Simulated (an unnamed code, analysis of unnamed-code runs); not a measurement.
# Charge state +1 of V_P in AlP (F-43m), part 2 of 2

How does the lattice of AlP (F-43m) respond to V_P at charge +1, and which states lie at the filling edge? The model is a cell of 64 host atoms with 1 P taken out.

unnamed code; plane-wave PAW DFT, PBE; relaxation and single points of a defect supercell at fixed charge in a uniform background.

So far: Starting point; Relaxation, PBE.

## (3) Levels and charges at this geometry

Level of this step: plane-wave PAW DFT, PBE; single point of a charged defect supercell on the structure relaxed with PBE (unnamed code).

This run also reports how far each state near the gap is spread.

File qp1.point/input.yaml:

```yaml
crystal:
  checkpoint: "../qp1.relax_smeared.run"
  host: checkpoint
total_charge: 1
basis:
  ecutwfc: 420
  xc_grid: 2
hamiltonian:
  xc: pbe
kpoints:
  mp_grid: { grid: [1, 1, 1] }
scf:
  occupations: { method: fermi_dirac, width: 0.01 }
  max_iter: 80
output:
  forces: true
  eigenvalues: true
  charged_corrections:
    epsilon: 8.12
    static_epsilon: 10.38
    defect_position: [0.375, 0.375, 0.375]
  eigenstates: { localisation: true }
  populations: true
  band_densities: [{ bands: [v1, v1] }, { bands: [c1, c1] }]
  write_density: true
  write_potential: true
  volumetric_format: npy
checkpoint:
  read: "../qp1.relax_smeared.run"
  write: "../qp1.point.run"
  compress: false
  write_wavefunctions: false
  write_every: 100000
```

Command:

```bash
dft run input.yaml --threads 4 --pin off --max-ram 7536MiB --backend cpu --events-out ev --progress --plain --runs-dir out
```

Numbers of over 12 decimals in the logs are rounded to 6 here.

The program printed:

```text
[...]
Warning: the atoms were moved onto the symmetric positions of the space group found under crystal.symmetry.tolerance 1.0e-5 (fractional; [...]
Warning: checkpoint.read: the run can stay near the saved state's solution: 44 site(s) moved relative to the saved geometry (max |Δs| = 3.504e-6 fractional); [...]
crystal.checkpoint: the structure is that of <dir>, a `relax` run, at its step 5: its result, under pbe at a charge of 1 e; 63 atoms read, 0 with a starting moment; crystal.structure_sha256 for this input is
[...]
Crystal: 63 atoms, lattice volume = 1336.253 Å³
Basis set: ecut = 420 eV, 26001 PW (Γ), exchange–correlation on 150×150×150 points (8 copies of the dense FFT grid, shifted against one another)
Bands: 188, of which v1, the nominal top of the filled ones, is band 125 counted from 1 (124 counted from 0)
Symmetry: 2 space group operations
[...]
k-points: 1
[...]
iter 1 solved again at ethr=3.27e-7 eV; its pass at ethr=3.10e-3 eV (dr2=8.16e-4 eV) is discarded
SCF iter   1: F=—  HF=-40665.935015 eV  |F-HF|=—  |Δ(HF+E_count)|=         —  Δρ=2.12e-6  dr2=7.43e-8  ethr=3.27e-7  ⟨swp⟩=15.0  Hψ=2180  notcnv=0  defer=5
eigensolver tolerance schedule: the retry pair's looser diagonalisation over-reported the residual by 10984.85 of it (diagonalisation noise at an unbounded share of the residual, at the tolerance the schedule requests for it); [...]
[...]
SCF iter   2: F=—  HF=-40665.934443 eV  |F-HF|=—  |Δ(HF+E_count)|=   5.72e-4  Δρ=1.06e-6  dr2=1.86e-8  ethr=2.97e-11  ⟨swp⟩=70.0  Hψ=2748  notcnv=0
SCF iter   3: F=-40665.934444 eV  HF=-40665.934443 eV  |F-HF|=4.04e-9  |Δ(HF+E_count)|=   4.55e-9  Δρ=7.14e-7  dr2=8.45e-9  ethr=7.46e-12  ⟨swp⟩=7.0  Hψ=922  notcnv=0
SCF 1 converged in 3 iterations: F = -40665.934444 eV  dr2 = 8.45e-9
[...]
SCF converged after 3 iterations
Free energy (F): -40665.934444 eV
[...]
Internal energy: -40665.934444 eV  (E = F + TS)
E sigma→0 (E₀):  -40665.934444 eV
Fermi energy:    5.481166 eV
[...]
--- Forces (eV/Å), atoms counted from 1 ---
  atom   1  Al     0.00029475     0.00027637    -0.00027637
  atom   2  Al     0.00006387    -0.00032509     0.00032509
  [... 2 atoms left out ...]
  atom   5  P     -0.00022525     0.00019442     0.00018648
  [... 5 atoms left out ...]
  atom  11  Al    -0.00149352     0.00100435     0.00153539
  [... 1 atom left out ...]
  atom  13  P     -0.00011655     0.00007799     0.00008599
  atom  14  P     -0.00014102     0.00028815     0.00011422
  [... 3 atoms left out ...]
  atom  18  Al    -0.00149352    -0.00153539    -0.00100435
  [... 1 atom left out ...]
  atom  20  P     -0.00011655    -0.00008599    -0.00007799
  [... 9 atoms left out ...]
  atom  30  P      0.00018188     0.00029990    -0.00029990
  [... 2 atoms left out ...]
  atom  33  Al     0.00094918    -0.00089115     0.00089115
  [... 11 atoms left out ...]
  atom  45  P      0.00025255     0.00017532    -0.00003486
  [... 10 atoms left out ...]
  atom  56  Al     0.00190691     0.00151034    -0.00151034
  [... 7 atoms left out ...]
  max |Σ_I F_I| component: 4.51e-6 eV/Å
--- Charged-cell corrections in eV (Makov–Payne, q = +1.000 e, ε = 8.120 of the electrons, 10.380 with the ions) ---
[...]
E_corr1          = +0.228406  (monopole, q²α_M/2εL)
  F Makov-Payne    = n/a  (the rows are of the electrons' constant alone; dft place-levels tells what screens the charge)
[...]
--- Band table (eV) ---
[...]
--- Löwdin populations: 63 sites ---
  site symbol       q [e]
     0     Al      2.5742
     1     Al      2.5761
  [... 2 atoms left out ...]
     4      P      5.3247
  [... 5 atoms left out ...]
    10     Al      2.6561
  [... 1 atom left out ...]
    12      P      5.3247
    13      P      5.3247
  [... 3 atoms left out ...]
    17     Al      2.6561
  [... 1 atom left out ...]
    19      P      5.3247
  [... 9 atoms left out ...]
    29      P      5.3247
  [... 2 atoms left out ...]
    32     Al      2.6557
  [... 11 atoms left out ...]
    44      P      5.3247
  [... 10 atoms left out ...]
    55     Al      2.6564
  [... 7 atoms left out ...]
  spilling = 0.007207 (of n_electrons = 250.000000)
--- Band densities, each state counted as filled ---
  window                                       electrons  max residual (eV)  cut levels
  bands: [v1, v1]                               2.000000             1.1e-9           1
  bands: [c1, c1]                               2.000000             1.8e-4           1
```

Run time: 12 s. Hardware: 4 threads of Intel Xeon Platinum 8488C (Sapphire Rapids), shared host; peak memory 1.1 GiB.

The column dr2 measures how far the density is from self-consistency, as an energy; F and HF (Harris–Foulkes) agree once it is small.

From eigenstates.tsv, first k-point; energies on the run's zero. The participation number counts the atoms that a state is spread over, of 63; bands count from 0.

```csv
spin,band,energy (eV),occupation,participation,largest share on,share
both,119,3.959,2.00,19.8,P63,0.13
both,120,3.959,2.00,20.9,P63,0.13
both,121,4.313,2.00,11.3,Al56,0.14
both,122,4.596,2.00,45.3,P39,0.04
both,123,4.597,2.00,45.4,P15,0.04
both,124,4.597,2.00,45.1,P39,0.04
both,125,6.362,0.00,58.3,Al2,0.02
both,126,6.362,0.00,58.3,Al3,0.02
both,127,6.429,0.00,57.7,Al1,0.02
both,128,6.794,0.00,8.0,Al33,0.31
both,129,6.794,0.00,8.8,Al11,0.22
```

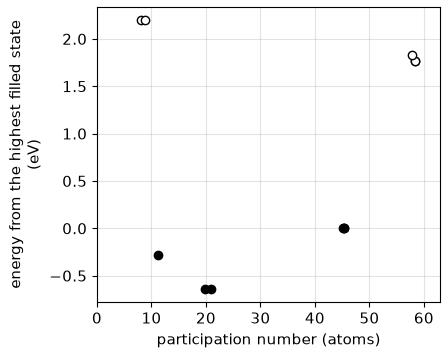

States next to the filling edge at the first k-point: energy against spread. Filled marks are occupied, open marks empty.

Under PBE at the zone centre alone, the highest filled state is spread over 45 of 63 atoms, and the lowest empty one, 1.77 eV above it, is spread over 58 of 63 atoms.

Valence electrons by atom (Löwdin), nearest atoms first, with the excess over far atoms of the same element, which can also hold differences between inequivalent host sites (the log counts sites from 0):

```csv
atom,distance from the centre (Å),electrons,excess
Al11,2.37,2.656,0.077
Al56,2.38,2.656,0.077
Al18,2.38,2.656,0.077
Al33,2.38,2.656,0.077
P13,3.86,5.325,-0.016
P14,3.86,5.325,-0.016
P5,3.86,5.325,-0.016
P30,3.86,5.325,-0.016
```

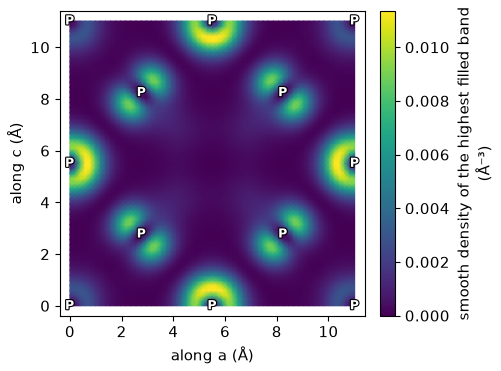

Smooth density of the highest filled band in the ac plane at fractional y = 0.375, through the centre, with atoms of P within 0.45 Å of it.

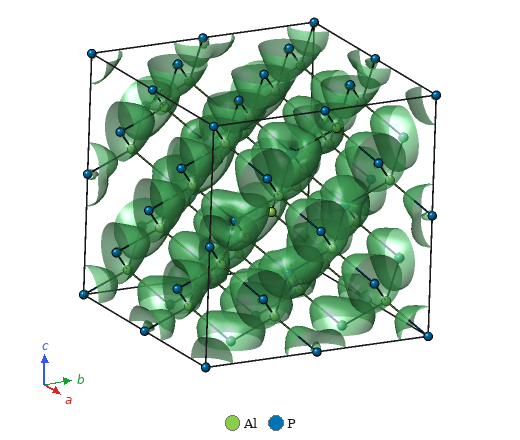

Surface of smooth density of the highest filled band = 0.0023 Å⁻³, which holds about 70 % of the integral of its size. Bonds to atoms that aren't drawn are left out.

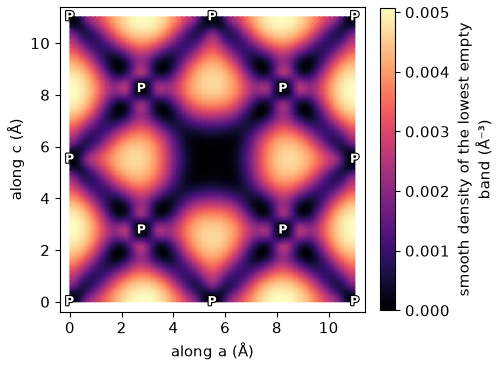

Smooth density of the lowest empty band in the ac plane at fractional y = 0.375, through the centre, with atoms of P within 0.45 Å of it.

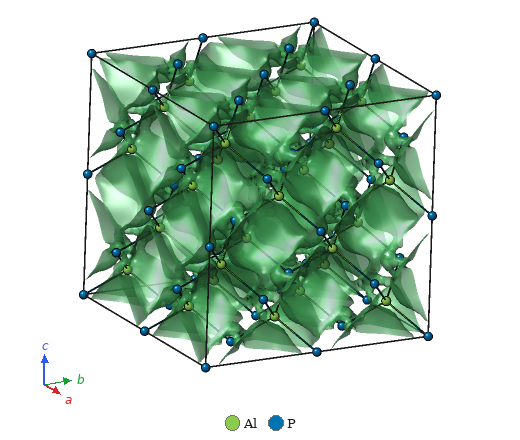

Surface of smooth density of the lowest empty band = 0.0019 Å⁻³, which holds about 70 % of the integral of its size. Bonds to atoms that aren't drawn are left out.

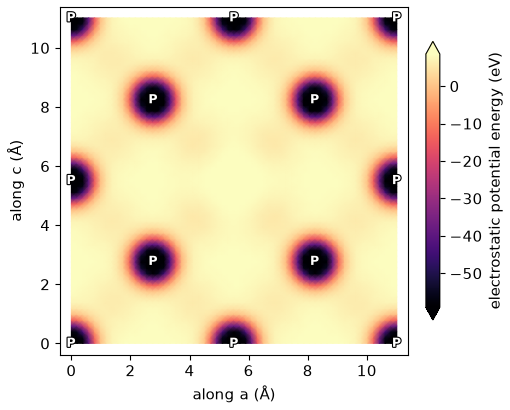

Electrostatic potential energy in the ac plane at fractional y = 0.375, through the centre, with atoms of P within 0.45 Å of it. With pseudopotentials it is smooth inside the atoms' cores, unlike the true potential.

From the caveats of place-levels on the PBE run of this state at the zone centre alone, each cut to its opening words:

- charge +1: it parts from the run at its places by a charge that spreads by about 4.8 Å along one vector (1.9 Å or more is wide), by its potential at epsilon 8.12, taken [...]
- charge +1: its only k-point is the zone centre, where a defect's energies can be off by tenths of an eV or more

## (4) What came out

| Item | Value |
| --- | --- |
| charge | +1 |
| total moment | none, the run has no spin polarisation |
| energy gained in the first finished relaxation of this state as set up | 0.92 eV, from the randomly displaced start |
| largest displacement from the ideal sites | 0.03 Å |
| atoms nearest to the centre | Al 2.37, Al 2.38, Al 2.38, Al 2.38, P 3.86, P 3.86, P 3.86, P 3.86, P 3.87, P 3.87, P 3.87, P 3.87, P 3.87, P 3.87 Å |
| highest filled state at the first k-point | spread over 45 of 63 atoms |
| lowest empty state at the first k-point | 1.77 eV above it, spread over 58 of 63 atoms |

In words: At charge +1 the cell relaxes by 0.92 eV from its start (a figure that depends in part on that start) in its first finished relaxation; after the last one (PBE) atoms stand up to 0.03 Å from the ideal sites; at the first k-point the highest filled state is spread over 45 of 63 atoms and the lowest empty one lies 1.77 eV above it. place-levels (PBE) holds charge +1 at 0 μB, and puts (+1/0) at 1.49 eV above the valence top, with a gap of 1.63 eV. The energy fell by 0.916 eV from the randomly displaced start; against the sites as typed, P52 ends farthest off, by 0.03 Å, once the mean shift is taken out. Against a neutral run at the same places, place-levels reads the difference in charge as wide (4.80 Å where it is widest against the cell, wide from 1.91 Å); the carrier so read can be that of either run. What this leaves open: sampling at the zone centre alone can move energies of charged and open-shell states by tenths of an eV or more in cells of this size; PBE makes the gap too small and tends to spread out bound carriers.

[Logs are printed without paths, hosts, clocks, repeated set-up lines and the standing remarks that a program may print on its own settings, such as how far it seeks lower states.]

[Hosts, paths, dates, database ids (printed as entryN), source tags and the programs' standing remarks are cut or masked in the printed files.]

[A defect's name tells the site on which it was built; relaxed atoms can leave that site.]

[For some hosts the program warned that the k-mesh of the response run may be too coarse for force constants and the static dielectric constant; such warnings are not shown here.]
